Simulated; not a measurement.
# Relaxation around Cs on the Ca site in CsCaF₃

Cs on the Ca site in CsCaF₃, a crystal with space group Pm3̄m: charge state −1, in a supercell of 60 atoms. The atoms were relaxed with PBEsol.

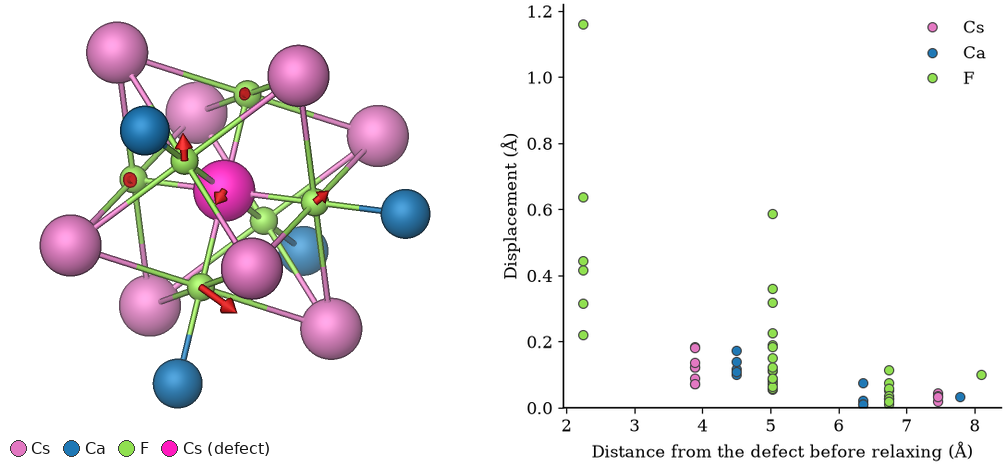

Left: the surroundings of the defect before relaxing, with arrows that show the displacements. Right: how far each other atom moves.

The nearest neighbours of the Cs atom are six F. Their distance from it grows from 2.25 to 2.64 Å on average. They don't all do so alike: afterwards they lie between 2.59 and 2.71 Å away. Most of their motion is sideways. Cs itself leaves the site's centre by 0.42 Å. The largest displacement of another atom is 1.16 Å; beyond 4.5 Å, half the shortest distance between a defect and its periodic image, no atom moves by more than 0.59 Å.

Measured cost: 2.7 min on 4 threads of Arm Neoverse V1, shared host (relaxation of atoms, PBEsol, Cs13Ca11F36, 60 atoms, charge -1, k-mesh 1×1×1, cutoff 420 eV).
